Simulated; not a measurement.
**MgPd(100) (Pm-3m bulk, 8 atomic planes (those closer than 0.6 Å count as one), 11 Å, Mg-terminated): images, spectra and barriers**

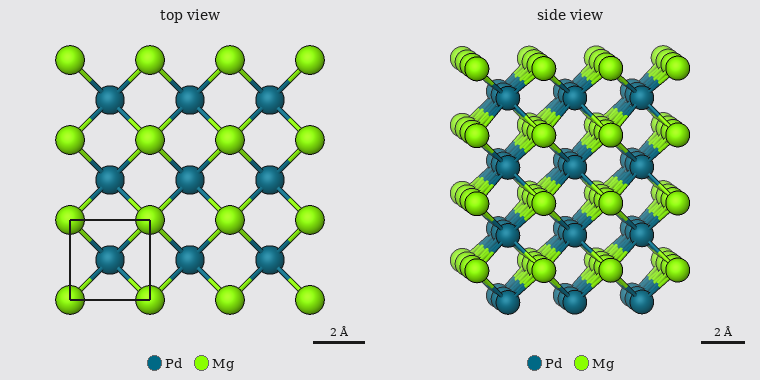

The relaxed structure from above and from the side.

Level of theory: DFT PBE, scalar-relativistic, plane waves, PAW. Cutoff 420 eV, 16 × 16 k-points, Gaussian smearing 0.1 eV, dipole correction. The slab is a cut without reconstruction beyond its cell, at the source's lattice constants, with its lower half held fixed and the rest relaxed. No spin polarisation. The run couldn't confirm all of its levels under its output density. The run warns that the functional's potential is rough in the thin density of the vacuum, where the tip is; weak contrasts and barriers may feel it.

The STM signal is simulated in the Tersoff–Hamann approximation. Bias windows are sharp sums over the levels of the k mesh.

The calculation's input:

```yaml
crystal:
  lattice:
    - [3.16, 0.0, 0.0]
    - [0.0, 3.16, 0.0]
    - [0.0, 0.0, 31.0600000328]
  atoms:
    - { symbol: Pd, position: [0.5, 0.5, 0.3219575013] }
    - { symbol: Mg, position: [0.0, 0.0, 0.372826788] }
    - { symbol: Pd, position: [0.5, 0.5, 0.4236960746] }
    - { symbol: Mg, position: [0.0, 0.0, 0.4745653613] }
    - { symbol: Pd, position: [0.5, 0.5, 0.526878301] }
    - { symbol: Mg, position: [0.0, 0.0, 0.5778712981] }
    - { symbol: Pd, position: [0.5, 0.5, 0.6319218087] }
    - { symbol: Mg, position: [0.0, 0.0, 0.6793101917] }
basis:
  ecutwfc: 420.0
  fft_grid_basis: typed
kpoints:
  mp_grid: { grid: [16, 16, 1] }
hamiltonian:
  xc: pbe
  pseudopotentials: { kind: paw }
scf:
  occupations: { method: gaussian, width: 0.1 }
output:
  forces: true
  eigenvalues: true
  band_densities:
    - { e_range: [-2.0, -1.0] }
    - { e_range: [-1.0, -0.5] }
    - { e_range: [-0.5, -0.25] }
    - { e_range: [-0.25, 0.0] }
    - { e_range: [0.0, 0.25] }
    - { e_range: [0.25, 0.5] }
    - { e_range: [0.5, 1.0] }
    - { e_range: [1.0, 1.5] }
  band_residual_tolerance: 1.0e-05
  write_potential: true
  elf: true
  write_density: true
  volumetric_format: npy
efield:
  axis: 3
  dipole_correction: true
  ramp_width: 0.04
checkpoint:
  read: start.run
  write: ck
  compress: false
  write_wavefunctions: false
  write_every: 100000
```

Run with:

```sh
dft run input.yaml --threads 1 --pin off --max-ram 2211MiB --backend cpu --events-out ev --progress --plain --runs-dir out
```

Cost without the relaxation before it: 2.7 min on 1 thread of Arm Neoverse V1, with other jobs on the host, peak memory 0.87 GiB.

### 1. One image

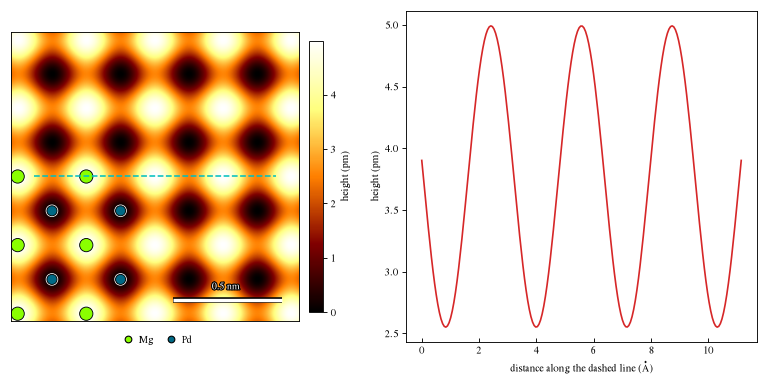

Constant-current image at a set point of 9.6 × 10⁻⁴ e/Å³ of this surface, sample bias −2.00 V. The atoms seen from above are drawn over one corner (deeper ones smaller). The right panel is the profile along the dashed line.

Q: What lies under the maxima and minima of this image?

A: The brightest spots lie over the top Mg atoms; the darkest points are over the Pd atoms 1.5 Å below the top plane. The corrugation is 5 pm at a mean tip height of 3.0 Å. So weak a contrast (5 pm) depends on the k-mesh and on the tip.

### 2. Approach curves

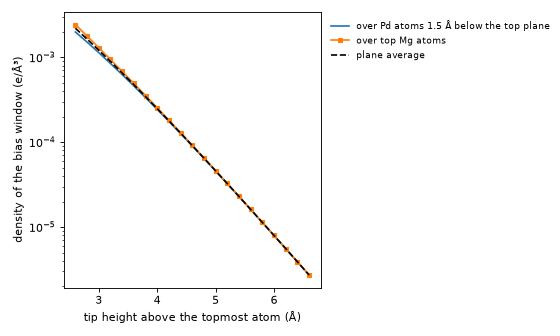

Approach curves over this surface at a sample bias of +0.50 V.

Q: Estimate the decay constant and the apparent barrier, and compare with the vacuum level, which the run puts 3.10 eV above zero bias.

A: Near 4 Å the plane average falls as exp(−1.64 z/Å), a factor of 5.2 per ångström, which gives an apparent barrier of 2.6 eV (0.952 eV Å² times the slope squared). The upper edge of the window lies 2.60 eV under the vacuum level. The curve is still bending at 4 Å, since the potential hasn't yet risen to the vacuum level: further out the slope reaches 1.78 per Å, an apparent barrier of 3.0 eV. That far value is above 2.60 eV. At 4 Å the 0.25 eV of states nearest the upper edge carry 53 % of the density.

### 3. States by depth

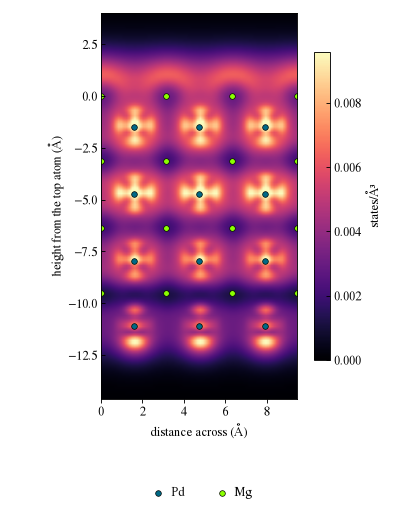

Density of all states between 0.00 and +0.25 eV (zero: the Fermi level) of this surface: side view, averaged along the second cell vector.

The picture shows the smooth PAW orbitals' density alone, which lacks about 17 % of these states' charge, near the nuclei; the shares below count all of it.

Q: How is this energy window spread over the atomic planes?

A: The window holds 0.86 states per cell. Shares by plane (space cut midway between planes), top to bottom: Mg 17 %, Pd 16 %, Mg 8 %, Pd 17 %, Mg 7 %, Pd 14 %, Mg 5 %, Pd 15 %; the outer planes' shares include the vacuum, and density in a gap between layers is shared out between the planes on either side.

### 4. Bias series

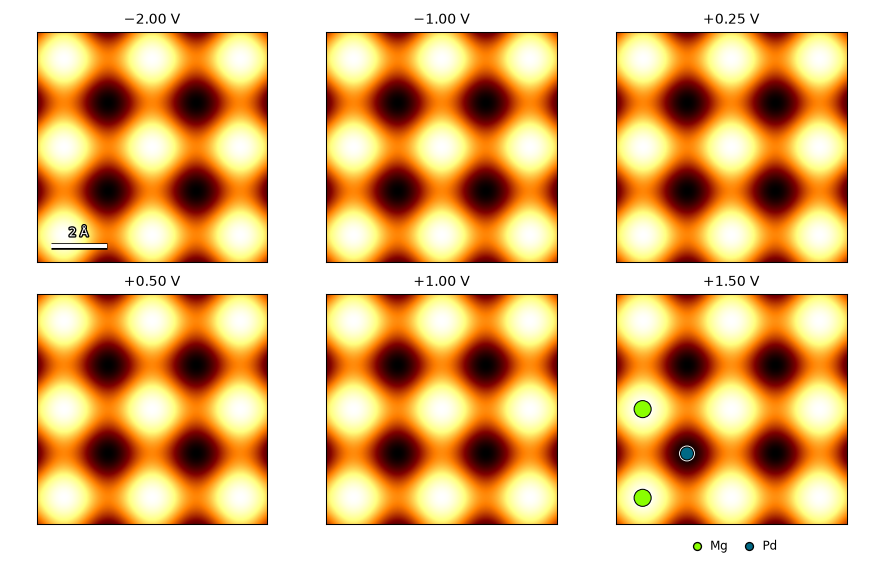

Constant-current images of this surface at 6 sample biases, each on its own colour scale; the last has the atoms seen from above drawn over one corner (deeper ones smaller).

Q: How do the images change with bias?

A:
| bias | set point (e/Å³) | corrugation | brightest over |
| --- | --- | --- | --- |
| −2.00 V | 9.6 × 10⁻⁴ | 5 pm | top Mg atoms |
| −1.00 V | 7.5 × 10⁻⁴ | 5 pm | top Mg atoms |
| +0.25 V | 5.8 × 10⁻⁴ | 7 pm | top Mg atoms |
| +0.50 V | 1.2 × 10⁻³ | 9 pm | top Mg atoms |
| +1.00 V | 2.2 × 10⁻³ | 10 pm | top Mg atoms |
| +1.50 V | 3.8 × 10⁻³ | 13 pm | top Mg atoms |

The slab has states at the Fermi level, so this model gives a current down to small biases. Its work function (top face) is 3.10 eV.

The weakest contrasts here depend on the k mesh and on the tip.
